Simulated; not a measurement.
# AlSiH₃+ (quartet): trial inputs and their diagnosis

5 inputs are run for AlSiH₃+ (quartet) as typed; the log has to tell whether the result can be used and what must change.

Program: an electronic-structure code, Gaussian basis. Level of theory: the settings change from run to run. These are calculated values, not measurements.

25 further runs of the same task are left out: 2 for a known fault of the program, 8 that didn't finish, 15 set aside as unsound or not needed. Runs told in other sessions of the task aren't counted.

## Step 1: What is computed

The geometry is a PBE0/def2-TZVP stationary point (not a proven minimum) of the parent state, kept for this charge and spin.

5 atoms, charge 1, spin multiplicity 4.

Atoms are counted from 1 here; the program's logs count them from 0.

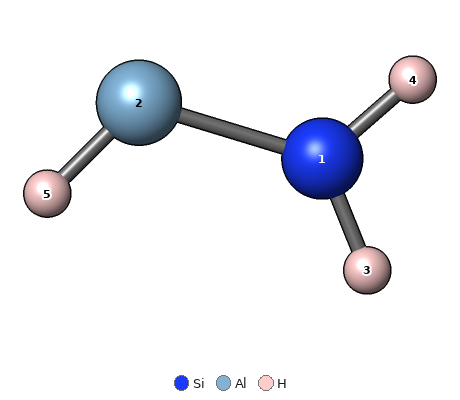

The structure; silicon blue, aluminium light blue, hydrogen pink; atoms are numbered from 1 in the order of the file.

As a file:

```xyz
5
charge 1, multiplicity 4
Si    0.0000    0.0497    1.1308
Al    0.0000   -0.1026   -1.2478
H     0.0000    1.2680    1.9911
H     0.0000   -1.1557    2.0027
H     0.0000    1.2497   -2.1016
```

## Step 2: Attempt 1

Input file in.yaml:

```yaml
crystal:
  periodic: [false, false, false]
  atoms:
    - {symbol: Si, position_ang: [0.000000, 0.049734, 1.130850]}
    - {symbol: Al, position_ang: [0.000000, -0.102648, -1.247806]}
    - {symbol: H, position_ang: [0.000000, 1.267953, 1.991081]}
    - {symbol: H, position_ang: [0.000000, -1.155684, 2.002693]}
    - {symbol: H, position_ang: [0.000000, 1.249712, -2.101556]}
basis:
  gaussian: {orbitals: pcseg-2}
total_charge: 1
magnetization: {spin_polarized: false, initial_magnetization: 3}
correlation: {active_space: {ras: {orbitals: [3, 3, 94], electrons: 9, max_holes: 2, max_particles: 2}, fixed_orbitals: true}}
scf: {lower_state_search: off}
output: {forces: true}
```

Started as:

```sh
dft run in.yaml --threads 1 --pin off --events-out ev --progress --plain --max-ram 2393MiB
```

The program printed:

```text
Functional definition: HF
  name "HF"
  cite "Fock, Z. Phys. 61, 126 (1930) doi:10.1007/BF01340294"
  parent pbe
  exchange = exact_x
  correlation = 0
these checks for a lower state are left out or cut short: starts, cluster_reference, orbital_swaps, neighbouring_geometries, increment
672 factors; integrals over basis functions are off by at most 1.1e-3 eV
mean field evaluation 1: about -14479.6916 eV, gradient 1.1e1 eV
mean field evaluation 2: about -14479.7081 eV, gradient 1.1e1 eV
mean field evaluation 4: about -14481.1495 eV, gradient 1.9e0 eV
mean field evaluation 8: about -14481.3077 eV, gradient 6.3e-1 eV
mean field evaluation 16: about -14481.3248 eV, gradient 1.6e-6 eV
mean field -14481.32476081 eV, -532.1788691653 hartree, gradient 1.6e-6 eV, S^2 3.750000; 0 other end points of the search recorded, 0 dependent functions left out
reference -14481.32476081 eV, -532.1788691653 hartree; 16, 13 occupied and 94, 97 virtual orbitals, 672 factors
Error: with the densities for the forces the run needs 7.72 GiB of the host's memory, and 2.33 GiB are given
refused for memory
```

It took 1.1 s on 1 thread of Arm Neoverse V1, shared host.

What is wrong: The program refused it for memory. The method needs more than --max-ram allows. Cure: a smaller space or basis, or more memory.

## Step 3: Attempt 2

Input file in.yaml:

```yaml
crystal:
  periodic: [false, false, false]
  atoms:
    - {symbol: Si, position_ang: [0.000000, 0.049734, 1.130850]}
    - {symbol: Al, position_ang: [0.000000, -0.102648, -1.247806]}
    - {symbol: H, position_ang: [0.000000, 1.267953, 1.991081]}
    - {symbol: H, position_ang: [0.000000, -1.155684, 2.002693]}
    - {symbol: H, position_ang: [0.000000, 1.249712, -2.101556]}
basis:
  gaussian: {orbitals: cc-pVDZ}
total_charge: 1
magnetization: {spin_polarized: false, initial_magnetization: 3}
correlation: {method: fic_mrcisd_q, electrons: valence, active_space: {window: {electrons: 40, orbitals: 30}}}
```

The command is unchanged.

The program printed:

```text
Functional definition: HF
  name "HF"
  cite "Fock, Z. Phys. 61, 126 (1930) doi:10.1007/BF01340294"
  parent pbe
  exchange = exact_x
  correlation = 0
493 factors; integrals over basis functions are off by at most 1.3e-3 eV
mean field evaluation 1: about -14479.7575 eV, gradient 9.5e0 eV
mean field evaluation 2: about -14479.7605 eV, gradient 9.5e0 eV
mean field evaluation 4: about -14480.9982 eV, gradient 1.6e0 eV
mean field evaluation 8: about -14481.1508 eV, gradient 1.5e-1 eV
mean field -14481.15136093 eV, -532.1724968374 hartree, gradient 4.5e-6 eV, S^2 3.750000; 0 other end points of the search recorded, 0 dependent functions left out
reference -14481.15136093 eV, -532.1724968374 hartree; 16, 13 occupied and 35, 38 virtual orbitals, 493 factors
Error: 40 electrons in 30 orbitals form no window around the highest filled level of the reference
```

Run time: 0.39 s. Hardware: 1 thread of Arm Neoverse V1, shared host.

**Diagnosis.** The run stopped with an error. The active window can't be built from these electrons and orbitals. To mend it, choose counts that fit the spin, the electrons and the basis.

## Step 4: Attempt 3

Input file in.yaml:

```yaml
crystal:
  periodic: [false, false, false]
  atoms:
    - {symbol: Si, position_ang: [0.000000, 0.049734, 1.130850]}
    - {symbol: Al, position_ang: [0.000000, -0.102648, -1.247806]}
    - {symbol: H, position_ang: [0.000000, 1.267953, 1.991081]}
    - {symbol: H, position_ang: [0.000000, -1.155684, 2.002693]}
    - {symbol: H, position_ang: [0.000000, 1.249712, -2.101556]}
basis:
  gaussian: {orbitals: def2-SVP}
total_charge: 1
magnetization: {spin_polarized: false, initial_magnetization: 3}
hamiltonian: {xc: r2scan}
correlation: {active_space: {window: {electrons: 5, orbitals: 5}}}
```

The command is unchanged.

The program printed:

```text
Error: invalid value for `correlation.active_space`: it starts from restricted Hartree–Fock orbitals; set hamiltonian.xc: hf without magnetization.spin_polarized
```

Run time: 0.03 s. Hardware: 1 thread of Arm Neoverse V1, shared host.

Diagnosis: The run was refused. An active space is asked on a functional's orbitals. Cure: start from Hartree-Fock.

## Step 5: Attempt 4

Input file in.yaml:

```yaml
crystal:
  periodic: [false, false, false]
  atoms:
    - {symbol: Si, position_ang: [0.000000, 0.093982, 2.136967]}
    - {symbol: Al, position_ang: [0.000000, -0.193974, -2.357979]}
    - {symbol: H, position_ang: [0.000000, 2.396051, 3.762546]}
    - {symbol: H, position_ang: [0.000000, -2.183896, 3.784489]}
    - {symbol: H, position_ang: [0.000000, 2.361581, -3.971310]}
basis:
  gaussian: {orbitals: cc-pVDZ}
total_charge: 1
magnetization: {spin_polarized: false, initial_magnetization: 3}
hamiltonian: {xc: hf}
output: {orbitals: {seedname: orbitals}}
```

Same command.

The program printed (excerpt; [...] marks lines left out):

```text
Functional definition: HF
  name "HF"
  cite "Fock, Z. Phys. 61, 126 (1930) doi:10.1007/BF01340294"
  parent pbe
[...]
497 factors; integrals over basis functions are off by at most 5.2e-4 eV
[...]
mean field -14475.70847813 eV, -531.9724745835 hartree, gradient 1.9e-6 eV, S^2 3.750000; 5 other end points of the search recorded, 0 dependent functions left out
reference -14475.70847813 eV, -531.9724745835 hartree; 16, 13 occupied and 35, 38 virtual orbitals, 497 factors
Total energy: -14475.70847813 eV, -531.9724745835 hartree
```

Run time: 1.8 s. Hardware: 1 thread of Arm Neoverse V1, shared host.

Diagnosis: The run converged, which proves nothing about the input. The coordinates are scaled by the bohr-ångström factor. The shortest distance is 2.81 Å, against 1.49 Å in the geometry of step 1. Its energy belongs to another geometry. Cure: restore the coordinates in ångström.

## Step 6: Attempt 5

Input file in.yaml:

```yaml
crystal:
  periodic: [false, false, false]
  atoms:
    - {symbol: Si, position_ang: [0.000000, 0.049734, 1.130850]}
    - {symbol: Al, position_ang: [0.000000, -0.102648, -1.247806]}
    - {symbol: H, position_ang: [0.000000, 1.267953, 1.991081]}
    - {symbol: H, position_ang: [0.000000, -1.155684, 2.002693]}
    - {symbol: H, position_ang: [0.000000, 1.249712, -2.101556]}
basis:
  gaussian: {orbitals: def2-TZVPP}
total_charge: 1
magnetization: {spin_polarized: false, initial_magnetization: 3}
correlation: {method: ccsdtq, electrons: all}
output: {forces: true}
```

The command is unchanged.

The program printed:

```text
Functional definition: HF
  name "HF"
  cite "Fock, Z. Phys. 61, 126 (1930) doi:10.1007/BF01340294"
  parent pbe
  exchange = exact_x
  correlation = 0
1539 factors; integrals over basis functions are off by at most 2.1e-7 eV
mean field evaluation 1: about -14479.9274 eV, gradient 1.1e1 eV
mean field evaluation 2: about -14479.9304 eV, gradient 1.1e1 eV
mean field evaluation 4: about -14481.4327 eV, gradient 2.0e0 eV
mean field evaluation 8: about -14481.6197 eV, gradient 6.4e-1 eV
mean field evaluation 16: about -14481.6353 eV, gradient 1.3e-6 eV
mean field evaluation 32: about -14479.3067 eV, gradient 1.8e0 eV
mean field evaluation 64: about -14479.2393 eV, gradient 4.0e0 eV
mean field evaluation 96: about -14478.5514 eV, gradient 9.4e-2 eV
mean field -14481.63531336 eV, -532.1902817611 hartree, gradient 1.3e-6 eV, S^2 3.750000; 1 other end points of the search recorded, 0 dependent functions left out
determinant -14481.63531336 eV, -532.1902817611 hartree, with singles and doubles -14494.85721638 eV, -532.6761777348 hartree
determinant -14478.55846385 eV, -532.0772096272 hartree, with singles and doubles -14492.11595250 eV, -532.5754381455 hartree
reference -14481.63531336 eV, -532.1902817611 hartree; 16, 13 occupied and 110, 113 virtual orbitals, 1539 factors
```

Wall time 99 s (1 thread of Arm Neoverse V1, shared host).

**Diagnosis.** The run was cut at its time limit. The job is too large for the time given. Cure: a smaller basis or space, or a lower level; a longer limit helps only where the log shows it near its end.

## Step 7: Summary

| attempt | level | ended | cause | time |
| --- | --- | --- | --- | --- |
| 1 | CISD/pcseg-2 | out of memory | the method needs more than --max-ram allows | 1.1 s |
| 2 | MRCISD+Q(40,30)/cc-pVDZ | stopped by an error | the active window can't be built from these electrons and orbitals | 0.39 s |
| 3 | CASSCF(5,5)/def2-SVP | refused | an active space is asked on a functional's orbitals | 0.03 s |
| 4 | HF (ROHF)/cc-pVDZ | converged | the coordinates are scaled by the bohr-ångström factor | 1.8 s |
| 5 | CCSDTQ on ROHF/def2-TZVPP | cut at its time limit | the job is too large for the time given | 99 s |

1 out of memory, 1 stopped by an error, 1 refused, 1 converged, 1 cut at its time limit. The input that converges on a wrong geometry or spin is the dangerous one: no error points at it, so geometry and ⟨S²⟩ have to be checked.
